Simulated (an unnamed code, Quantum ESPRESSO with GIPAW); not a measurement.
# How far relaxation moves the shieldings of Al2O3

Aim: relax the atoms of Al2O3 and see how far that moves its NMR shieldings.

Method: DFT, PBEsol, plane-wave PAW, default files, scalar-relativistic, relaxation, in the unnamed code.

### Step 1. Set-up

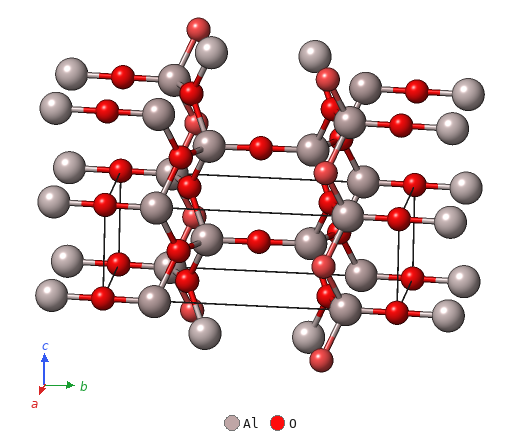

The starting structure, seen slightly off an axis (aluminium light grey, oxygen red). 1×1×2 cells are drawn. Some periodic images of atoms are drawn too.

The unnamed code does the relaxation; the shieldings come from Quantum ESPRESSO with GIPAW.

### Step 2. A first single point

A self-consistent run at fixed geometry supplies the density and the potential.

Contents of input.yaml:

```yaml
crystal:
  lattice:
    - [4.613777, 0.0, 0.0]
    - [0.0, 9.563279, 0.0]
    - [0.0, 0.0, 3.119862]
  atoms:
    - { symbol: Al, position: [0.982975, 0.824573, 0.0] }
    - { symbol: Al, position: [0.017025, 0.175427, 0.0] }
    - { symbol: Al, position: [0.482975, 0.675427, 0.5] }
    - { symbol: Al, position: [0.517025, 0.324573, 0.5] }
    - { symbol: O, position: [0.5, 0.5, 0.5] }
    - { symbol: O, position: [0.123635, 0.75305, 0.5] }
    - { symbol: O, position: [0.376365, 0.25305, 0.0] }
    - { symbol: O, position: [0.623635, 0.74695, 0.0] }
    - { symbol: O, position: [0.0, 0.0, 0.0] }
    - { symbol: O, position: [0.876365, 0.24695, 0.5] }
kpoints:
  mp_grid: { grid: [4, 2, 6] }
scf:
  occupations: { method: fermi_dirac, width: 0.02 }
hamiltonian:
  xc: pbesol
output:
  forces: true
  stress: true
  efg: { quadrupole_moments_barn: { Al: 0.1466, O: -0.02558 } }
```

Launch:

```console
dft run input.yaml --threads 4 --pin off --max-ram 8192MiB --backend cpu --events-out ev --progress --plain --runs-dir out
```

Numbers of over 12 decimals in the logs are rounded to 6 here.

Log:

```text
Engine: dft, aarch64-unknown-linux-gnu
Pseudopotentials: kind: paw
Pseudopotential: Al, paw, valence charge 3, recommended cutoff 420 eV (normal), Al.paw
Pseudopotential: O, paw, valence charge 6, recommended cutoff 420 eV (normal), O.paw
Functional definition: PBEsol
  exchange = pbesol_x
  correlation = pbesol_c
Crystal: 10 atoms, lattice volume = 137.657 Å³
Basis set: ecut = 420 eV, 2707 PW (Γ), exchange–correlation on 64×128×48 points (8 copies of the dense FFT grid, shifted against one another)
Bands: 34, of which v1, the nominal top of the filled ones, is band 24 counted from 1 (23 counted from 0)
Symmetry: 8 space group operations
Space group: Pnnm (ITA 58), of the structure as read, at distance tolerance 5.2e-5 Å
k-points: 24 of 48
Non-local potential: Al, projectors of the file, l = 0: 2, l = 1: 2, l = 2: 1
Non-local potential: O, projectors of the file, l = 0: 2, l = 1: 2, l = 2: 1
PAW form: soft (Blöchl's): semilocal exchange-correlation on the pseudo side does not see the compensation charge
PAW frozen core: Al, regenerated for the run's functional, and the local potential with it (the file was generated under x = pbe(κ = 0.804, μ = 0.219515), c = pbe(β = 0.066725))
PAW frozen core: O, regenerated for the run's functional, and the local potential with it (the file was generated under x = pbe(κ = 0.804, μ = 0.219515), c = pbe(β = 0.066725))
PAW one-centre angular grid: Al, 110 points (default); XC on 64 Gauss nodes
PAW one-centre angular grid: O, 110 points (default); XC on 64 Gauss nodes
Initial density: superposition of atomic densities (neutral atoms: chi_scale 0, normalization atom), corrected by the library's trained network
Initial wavefunctions: pseudopotential atomic-orbital guess
Functional: x = pbesol(κ = 0.804, μ = 0.123457), c = pbesol(β = 0.046)
SCF iter   1: F=—  HF=-5477.029270 eV  |F-HF|=—  |Δ(HF+E_count)|=         —  Δρ=1.15e-2  dr2=1.50e-1  ethr=1.77e-3  ⟨swp⟩=6.9  Hψ=4208  notcnv=0  defer=2
preconditioner: auto → Resta (q_TF=auto, 2.289 Å⁻¹)  ε∞=3.2  [insulator: Δε(μ)=3.324 eV  Ē_g=14.923 eV  σ=0.020 eV  W_gap=1.00  n_scr=22 (ndim 8)  ℏωp=21.9 eV  f_vac=0.149  D(μ)=0.00/eV (n_scr^D=0)  ε∞_Penn≈3.2]
SCF iter   2: F=—  HF=-5476.985719 eV  |F-HF|=—  |Δ(HF+E_count)|=   4.36e-2  Δρ=2.15e-3  dr2=2.97e-3  ethr=3.13e-4  ⟨swp⟩=2.4  Hψ=1619  notcnv=0  defer=70
SCF iter   3: F=—  HF=-5476.985647 eV  |F-HF|=—  |Δ(HF+E_count)|=   7.21e-5  Δρ=8.48e-4  dr2=8.96e-4  ethr=6.19e-6  ⟨swp⟩=2.0  Hψ=1353  notcnv=0  defer=22
automatic band count: iteration 3 solves 32 bands in place of 34: the levels show a gap, and the empty bands left out lie too high to hold charge; the band table lists the bands solved (type scf.n_extra_bands for more)
SCF iter   4: F=—  HF=-5476.986418 eV  |F-HF|=—  |Δ(HF+E_count)|=   7.71e-4  Δρ=5.43e-4  dr2=3.70e-4  ethr=1.87e-6  ⟨swp⟩=2.5  Hψ=1385  notcnv=0  defer=22
SCF iter   5: F=—  HF=-5476.986501 eV  |F-HF|=—  |Δ(HF+E_count)|=   8.28e-5  Δρ=9.03e-5  dr2=2.25e-5  ethr=7.70e-7  ⟨swp⟩=2.3  Hψ=1295  notcnv=0  defer=22
SCF iter   6: F=—  HF=-5476.985921 eV  |F-HF|=—  |Δ(HF+E_count)|=   5.80e-4  Δρ=4.48e-5  dr2=1.73e-6  ethr=4.69e-8  ⟨swp⟩=2.0  Hψ=1347  notcnv=0  defer=22
SCF iter   7: F=-5476.985922 eV  HF=-5476.985922 eV  |F-HF|=8.93e-8  |Δ(HF+E_count)|=   9.89e-7  Δρ=5.20e-6  dr2=5.02e-8  ethr=2.08e-10  ⟨swp⟩=3.1  Hψ=3179  notcnv=0
SCF 1 converged in 7 iterations: F = -5476.985922 eV  dr2 = 5.02e-8
[...]
SCF converged after 7 iterations
Free energy (F): -5476.985922 eV
Harris-Foulkes:  -5476.985922 eV  (|F-HF|=8.93e-8)
Internal energy: -5476.985922 eV  (E = F + TS)
E sigma→0 (E₀):  -5476.985922 eV
Fermi energy:    4.466599 eV
--- Per-component energies (eV) ---
  E_band       = -192.956039
  E_kinetic    = 1161.633485
  E_local      = -3044.201496  (includes V_loc(G=0)·N_el)
  E_nonlocal   = 329.692662
  E_hartree    = 1137.606855
  E_xc         = -597.866355
  E_vxc        = -681.445292  (∫ρ·V_xc dr)
  E_paw        = -2737.756438  (= ΣΔE_a)
  E_vpaw       = -233.862911  (= ΣTr[D̂ρ^β])
  E_aug_tail   = 0.015037  (compensation charges beyond the density's cutoff)
  E_ewald      = -1726.397955
  E_core_change = 0.288284  (= ΣΔE_core)
  E_smearing   = -0.000000  (= −TS)
  E_closure    = -0.000000  (closes the sum)
  Σ components = -5476.985922   (vs F -5476.985922, Δ=0.00e0)
--- Forces (eV/Å), atoms counted from 1 ---
  atom   1  Al    -0.04598067    -0.02348564     0.00000000
  atom   2  Al     0.04598067     0.02348564     0.00000000
  atom   3  Al    -0.04598067     0.02348564     0.00000000
  atom   4  Al     0.04598067    -0.02348564     0.00000000
  atom   5  O      0.00000000     0.00000000     0.00000000
  atom   6  O      0.15669723    -0.07300995     0.00000000
  atom   7  O     -0.15669723    -0.07300995     0.00000000
  atom   8  O      0.15669723     0.07300995     0.00000000
  atom   9  O     -0.00000000     0.00000000     0.00000000
  atom  10  O     -0.15669723     0.07300995     0.00000000
  max |Σ_I F_I| component: 1.39e-17 eV/Å
--- Stress (GPa, compression-positive) ---
       -1.162494       0.000000       0.000000
        0.000000      -0.862337       0.000000
        0.000000       0.000000      -5.749321
  P = ⅓ Tr σ = -2.5914 GPa (-25.914 kbar)
--- PAW observables at the nuclei: V_zz in 10²¹ V/m², potentials from the cell's mean, atoms counted from 1 ---
  atom   1  Al V_zz =    -3.433837   η = 0.5937   by run symmetry: allowed   C_q = -12.1722 MHz
            electrostatic potential = -1225.775995 V   contact ρ = none
  atom   2  Al V_zz =    -3.433837   η = 0.5937   by run symmetry: allowed   C_q = -12.1722 MHz
            electrostatic potential = -1225.775995 V   contact ρ = none
  atom   3  Al V_zz =    -3.433837   η = 0.5937   by run symmetry: allowed   C_q = -12.1722 MHz
            electrostatic potential = -1225.775995 V   contact ρ = none
  atom   4  Al V_zz =    -3.433837   η = 0.5937   by run symmetry: allowed   C_q = -12.1722 MHz
            electrostatic potential = -1225.775995 V   contact ρ = none
  atom   5  O  V_zz =    +5.301071   η = 0.3205   by run symmetry: allowed   C_q = -3.2788 MHz
            electrostatic potential = -619.994604 V   contact ρ = none
  atom   6  O  V_zz =    -6.246430   η = 0.2364   by run symmetry: allowed   C_q = +3.8636 MHz
            electrostatic potential = -618.151555 V   contact ρ = none
  atom   7  O  V_zz =    -6.246430   η = 0.2364   by run symmetry: allowed   C_q = +3.8636 MHz
            electrostatic potential = -618.151555 V   contact ρ = none
  atom   8  O  V_zz =    -6.246430   η = 0.2364   by run symmetry: allowed   C_q = +3.8636 MHz
            electrostatic potential = -618.151555 V   contact ρ = none
  atom   9  O  V_zz =    +5.301071   η = 0.3205   by run symmetry: allowed   C_q = -3.2788 MHz
            electrostatic potential = -619.994604 V   contact ρ = none
  atom  10  O  V_zz =    -6.246430   η = 0.2364   by run symmetry: allowed   C_q = +3.8636 MHz
            electrostatic potential = -618.151555 V   contact ρ = none
```

Elapsed: 1.5 s, on 4 threads of Arm Neoverse V2, shared host; peak memory 0.47 GiB; 5.4 s of CPU time.

The column dr2 measures how far the density is from self-consistency, as an energy; F and HF (Harris–Foulkes) agree once it is small.

| Property | Result |
| --- | --- |
| free energy | -5476.9859 eV |
| Fermi energy | 4.467 eV |
| gap by band count | 3.428 eV |
| electrons | 48 |
| symmetry operations | 8 |
| pressure | -2.591 GPa |

The largest force, 0.17 eV/Å, shows that the atoms would still move at this level, mesh and basis. At -2.6 GPa the cell is away from the equilibrium volume of this level: left free, it would shrink.

### Step 3. Relaxing the atoms

The free atoms are relaxed at fixed cell.

input.yaml: that of step 2 with these lines changed.

```diff
@@ -17,10 +17,15 @@
 kpoints:
-  mp_grid: { grid: [4, 2, 6] }
+  mp_grid: { grid: [5, 3, 7] }
 scf:
-  occupations: { method: fermi_dirac, width: 0.02 }
+  occupations: { method: fixed }
 hamiltonian:
   xc: pbesol
+relax:
+  f_tol: 0.015
+  max_steps: 80
 output:
   forces: true
-  stress: true
-  efg: { quadrupole_moments_barn: { Al: 0.1466, O: -0.02558 } }
+  write_density: true
+  write_potential: true
+  elf: true
+  volumetric_format: npy
```

Log:

```text
[...]
Crystal: 10 atoms, lattice volume = 137.657 Å³
Basis set: ecut = 420 eV, 2707 PW (Γ), exchange–correlation on 64×128×48 points (8 copies of the dense FFT grid, shifted against one another)
Bands: 34, of which v1, the nominal top of the filled ones, is band 24 counted from 1 (23 counted from 0)
[... 1 set-up line as in the run before ...]
[...]
k-points: 24 of 105
[...]
SCF iter   1: F=—  HF=-5477.029670 eV  |F-HF|=—  |Δ(HF+E_count)|=         —  Δρ=1.15e-2  dr2=1.51e-1  ethr=1.77e-3  ⟨swp⟩=5.1  Hψ=3328  notcnv=0  defer=188
[...]
SCF iter   6: F=-5476.986259 eV  HF=-5476.986258 eV  |F-HF|=2.89e-7  |Δ(HF+E_count)|=   7.90e-5  Δρ=4.35e-5  dr2=1.64e-6  ethr=1.17e-8  ⟨swp⟩=11.2  Hψ=6583  notcnv=0
SCF 1 converged in 6 iterations: F = -5476.986259 eV  dr2 = 1.64e-6
  Residual-converged pass: ⟨swp⟩=1.0  Hψ=912  notcnv=0  max |occ|·‖R‖ = 6.9e-9 eV (tolerance 1.0e-8 eV)  dr2=1.64e-6  dr2_onsite=2.58e-7  max |Δocc| = 0.0e0
[...]
relax step   1: F+E_penalty+E_count = -5476.98625859 eV  Δ(F+E_penalty+E_count) = +0.000e0 eV  max|allowed force component| = 1.567e-1 eV/Å  Δτ_max = 0.0000 Å  (6 SCF iters, dr2 threshold 5.63e-6 eV, accepted)
[... from here on, the SCF cycles and remarks between the steps are left out ...]
relax step   2: F+E_penalty+E_count = -5477.00608232 eV  Δ(F+E_penalty+E_count) = -1.982e-2 eV  max|allowed force component| = 1.140e-1 eV/Å  Δτ_max = 0.0587 Å  (7 SCF iters, dr2 threshold 1.53e-6 eV, accepted)
relax step   3: F+E_penalty+E_count = -5477.03100975 eV  Δ(F+E_penalty+E_count) = -2.493e-2 eV  max|allowed force component| = 1.780e-1 eV/Å  Δτ_max = 0.1593 Å  (7 SCF iters, dr2 threshold 8.12e-7 eV, accepted)
relax step   4: F+E_penalty+E_count = -5477.00730363 eV  Δ(F+E_penalty+E_count) = +2.371e-2 eV  max|allowed force component| = 8.421e-1 eV/Å  Δτ_max = 0.1748 Å  (7 SCF iters, dr2 threshold 1.68e-5 eV, rejected (line search))
relax step   5: F+E_penalty+E_count = -5477.03998120 eV  Δ(F+E_penalty+E_count) = -8.971e-3 eV  max|allowed force component| = 2.655e-2 eV/Å  Δτ_max = 0.0874 Å  (8 SCF iters, accepted)
relax step   6: F+E_penalty+E_count = -5477.04511538 eV  Δ(F+E_penalty+E_count) = -5.134e-3 eV  max|allowed force component| = 6.213e-2 eV/Å  Δτ_max = 0.0975 Å  (8 SCF iters, accepted)
relax step   7: F+E_penalty+E_count = -5477.04758945 eV  Δ(F+E_penalty+E_count) = -2.474e-3 eV  max|allowed force component| = 1.530e-1 eV/Å  Δτ_max = 0.1464 Å  (7 SCF iters, dr2 threshold 2.41e-7 eV, accepted)
relax step   8: F+E_penalty+E_count = -5477.04867196 eV  Δ(F+E_penalty+E_count) = -1.083e-3 eV  max|allowed force component| = 2.992e-2 eV/Å  Δτ_max = 0.0293 Å  (5 SCF iters, dr2 threshold 2.34e-5 eV, accepted)
relax step   9: F+E_penalty+E_count = -5477.04867393 eV  Δ(F+E_penalty+E_count) = -1.971e-6 eV  max|allowed force component| = 2.906e-2 eV/Å  Δτ_max = 0.0000 Å  (4 SCF iters, accepted)
relax step  10: F+E_penalty+E_count = -5477.04877311 eV  Δ(F+E_penalty+E_count) = -9.918e-5 eV  max|allowed force component| = 2.362e-3 eV/Å  Δτ_max = 0.0113 Å  (6 SCF iters, accepted)
NSCF: frozen V_eff on 24 k-points
the band table was solved once a step of the walk had ended and its energy, with any forces and stress, was formed, with the checks that follow a solve (4824 applications of the Hamiltonian). They found nothing against the state; the energy, forces and stress were not computed again (output.eigenvalues in the input reference)
SCF converged after 6 iterations
Free energy (F): -5477.048773 eV
[...]
Internal energy: -5477.048773 eV  (E = F + TS)
E sigma→0 (E₀):  -5477.048773 eV
Fermi energy:    2.754544 eV
[...]
--- Forces (eV/Å), atoms counted from 1 ---
  atom   1  Al    -0.00091297     0.00236170     0.00000000
  atom   2  Al     0.00091297    -0.00236170     0.00000000
  atom   3  Al    -0.00091297    -0.00236170     0.00000000
  atom   4  Al     0.00091297     0.00236170     0.00000000
  atom   5  O      0.00000000     0.00000000     0.00000000
  atom   6  O      0.00109684    -0.00050407     0.00000000
  atom   7  O     -0.00109684    -0.00050407     0.00000000
  atom   8  O      0.00109684     0.00050407     0.00000000
  atom   9  O      0.00000000    -0.00000000     0.00000000
  atom  10  O     -0.00109684     0.00050407     0.00000000
  max |Σ_I F_I| component: 6.51e-19 eV/Å
--- Band table (eV; the first three rows and the last of 24) ---
  k-point 0: bands = [... 20 lower, 1.6550, 2.4150, 2.6785, 2.7545, 6.1377, 7.6317, 8.7925, 9.2708, ... 6 higher]
  k-point 1: bands = [... 20 lower, 1.7378, 2.3206, 2.3906, 2.4797, 6.8545, 8.1657, 9.3974, 9.5302, ... 6 higher]
  k-point 2: bands = [... 20 lower, 1.8007, 1.9135, 1.9670, 2.3040, 8.3394, 9.1525, 9.7822, 10.5495, ... 6 higher]
  k-point 23: bands = [... 20 lower, 1.4958, 1.5751, 2.0684, 2.1432, 9.9612, 9.9914, 10.5574, 10.7843, ... 6 higher]
--- Relaxed structure (10 steps of the walk, 9 accepted, 0 SCFs on fresh bases) ---
  F+E_penalty+E_count = -5477.04877311 eV   max|allowed force component| = 2.362e-3 eV/Å
  atoms:
    - { symbol: Al, position: [1.063789, 0.827714, 0.0] }
    - { symbol: Al, position: [-0.063789, 0.172286, 0.0] }
    - { symbol: Al, position: [0.563789, 0.672286, 0.5] }
    - { symbol: Al, position: [0.436211, 0.327714, 0.5] }
    - { symbol: O, position: [0.5, 0.5, 0.5] }
    - { symbol: O, position: [0.231602, 0.772050, 0.5] }
    - { symbol: O, position: [0.268398, 0.272050, 0.0] }
    - { symbol: O, position: [0.731602, 0.727950, 0.0] }
    - { symbol: O, position: [5.26382802282713e-19, 0, 0.0] }
    - { symbol: O, position: [0.768398, 0.227950, 0.5] }
```

The job ended after 13 s (4 threads; peak memory 0.48 GiB; 51 s of CPU time).

Step by step:

| step | energy less that of the first step (eV) | largest force component (eV/Å) |
| --- | --- | --- |
| 1 | 0.0000 | 0.1567 |
| 2 | -0.0198 | 0.1140 |
| 3 | -0.0448 | 0.1780 |
| 4 | -0.0210 | 0.8421 |
| 5 | -0.0537 | 0.0266 |
| 6 | -0.0589 | 0.0621 |
| 7 | -0.0613 | 0.1530 |
| 8 | -0.0624 | 0.0299 |
| 9 | -0.0624 | 0.0291 |
| 10 | -0.0625 | 0.0024 |

Relaxation step 4 was tried and not accepted.

Forces are held to the 8 operations that the run works with; a distortion that breaks them can't arise in this run.

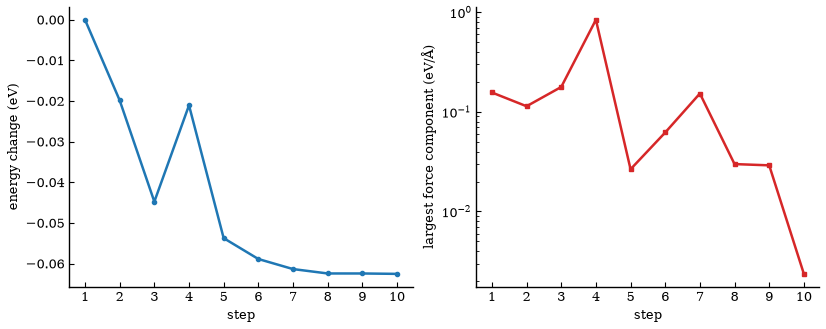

Energy and largest force along the relaxation.

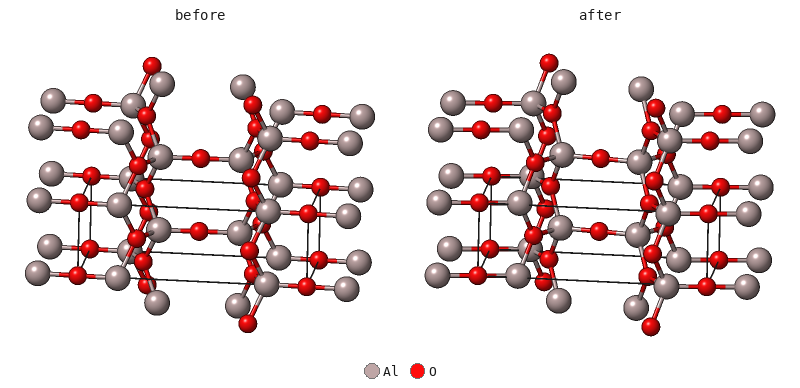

Before and after, at one scale.

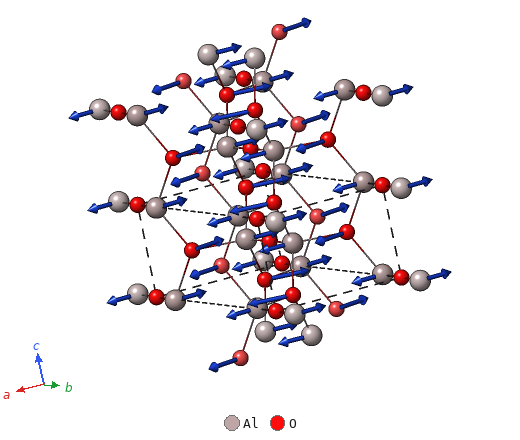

Displacements in the relaxation, exaggerated; the longest in the cell stands for 0.53 Å. 1×1×2 cells are drawn. Some periodic images of atoms are drawn too.

The atoms that moved most (Å):

| atom | dx | dy | dz | length |
| --- | --- | --- | --- | --- |
| O6 | 0.498 | 0.182 | 0.000 | 0.530 |
| O7 | -0.498 | 0.182 | 0.000 | 0.530 |
| O8 | 0.498 | -0.182 | 0.000 | 0.530 |
| O10 | -0.498 | -0.182 | 0.000 | 0.530 |
| Al4 | -0.373 | 0.030 | 0.000 | 0.374 |
| Al3 | 0.373 | -0.030 | 0.000 | 0.374 |
| Al1 | 0.373 | 0.030 | 0.000 | 0.374 |
| Al2 | -0.373 | -0.030 | 0.000 | 0.374 |

The relaxed structure:

```
Al O
1.0
     4.61378    0.00000    0.00000
     0.00000    9.56328    0.00000
     0.00000    0.00000    3.11986
Al O
4 6
Direct
  0.06379 0.82771 0.00000
  0.93621 0.17229 0.00000
  0.56379 0.67229 0.50000
  0.43621 0.32771 0.50000
  0.50000 0.50000 0.50000
  0.23160 0.77205 0.50000
  0.26840 0.27205 0.00000
  0.73160 0.72795 0.00000
  0.00000 0.00000 0.00000
  0.76840 0.22795 0.50000
```

The relaxation ends 6.3 meV an atom lower, with a largest force component of 0.0024 eV/Å.

### Step 4. Shieldings on the relaxed structure

The current that a uniform magnetic field induces gives the shielding at each nucleus.

pw.x and gipaw.x (a patched development version of Quantum ESPRESSO), PBEsol, 55 Ry, mesh 5×3×7.

Contents of nmr.in:

```
&inputgipaw
  job = 'nmr'
  prefix = 'x'
  tmp_dir = './tmp/'
  restart_mode = 'from_scratch'
  verbosity = 'low'
  q_gipaw = 0.01
  spline_ps = .true.
  conv_threshold = 1.0d-14
  use_nmr_macroscopic_shape = .false.
  pawproj(1) = .true.
  pawproj(2) = .true.
/
```

Launch:

```console
mpirun -np 4 gipaw.x -in nmr.in > nmr.out
```

Log:

```text
[a note of our patched build left out]

     Parallelizing q-star over 1 images

     IMPORTANT: XC functional enforced from input :
     Exchange-correlation= PBESOL
                           (   1   4  10   8   0   0   0)
     Any further DFT definition will be discarded
     Please, verify this is what you really want

     Check: negative core charge=   -0.000002
     scalapack distributed-memory algorithm (size of sub-group:  2*  2 procs)
[...]
alpha_pv=     37.4000 eV

     spline_ps is .false., expect some extrapolation errors

     q-space interpolation up to    66.00 Rydberg

     GIPAW job: nmr
     NMR macroscopic correction: no
[...]
Computing the magnetic susceptibility     isolve=0    ethr=  0.1000E-13
     Starting from scratch
     k-point #    1 of    24      pool #  1
[...]
End of magnetic susceptibility calculation

     f-sum rule (1st term):
           -45.0693          0.0000          0.0000
             0.0000        -45.0668          0.0000
[...]
Atom  1  Al  pos: (  1.063789  1.715657  0.000000)  Total sigma:         484.09
[...]
Al      1    anisotropy:     61.52    eta:    0.3226
[...]
Atom  2  Al  pos: ( -0.063789  0.357109  0.000000)  Total sigma:         484.09
[...]
Atom  3  Al  pos: (  0.563789  1.393492  0.338103)  Total sigma:         484.09
[...]
Atom  4  Al  pos: (  0.436211  0.679274  0.338103)  Total sigma:         484.09
[...]
Atom  5  O   pos: (  0.500000  1.036383  0.338103)  Total sigma:         215.98
[...]
O       5    anisotropy:     64.97    eta:    0.8403
[...]
Atom  6  O   pos: (  0.231602  1.600279  0.338103)  Total sigma:         210.26
[...]
O       6    anisotropy:    -45.55    eta:    0.5931
[...]
Atom  7  O   pos: (  0.268398  0.563896  0.000000)  Total sigma:         210.26
[...]
Atom  8  O   pos: (  0.731602  1.508870  0.000000)  Total sigma:         210.26
[...]
Atom  9  O   pos: (  0.000000  0.000000  0.000000)  Total sigma:         215.98
[...]
Atom 10  O   pos: (  0.768398  0.472487  0.338103)  Total sigma:         210.26
[...]
```

Before and after:

| site | atom no. | mean bond before (Å) | after (Å) | σ_iso before (ppm) | after (ppm) |
| --- | --- | --- | --- | --- | --- |
| Al | 1 | 1.785 | 1.780 | 485.4 | 484.1 |
| O(1) | 5 | 1.679 | 1.674 | 218.3 | 216.0 |
| O(2) | 6 | 1.821 | 1.816 | 207.3 | 210.3 |

### Step 5. Outcome

```yaml
sigma_iso_of_al: 484.1 ppm
sigma_iso_of_o_1: 216.0 ppm
sigma_iso_of_o_2: 210.3 ppm
```

What this shows: The largest change of shielding is +3.0 ppm, on O(2). The largest move of an atom is 0.530 Å in the cell's frame. In PBE checks against another PAW code, field gradients made this way came out 2 to 6 % larger on O (three silicas and corundum) and 10 % smaller on Al (corundum alone). This build of gipaw.x prints that it is not audited and that its numbers are no references by themselves. The session's other runs are not shown; 1 of its 14 runs failed.

[Banner, clock, file and message-heading lines were taken out of the pw.x and gipaw.x logs.]

[Logs are printed without paths, hosts, clocks, repeated set-up lines and the standing remarks that a program may print on its own settings, such as how far it seeks lower states.]

[Hosts, paths, dates, database ids (printed as entryN), source tags and the programs' standing remarks are cut or masked in the printed files.]

[This study's Quantum ESPRESSO runs used a patched development version (8.0dev).]
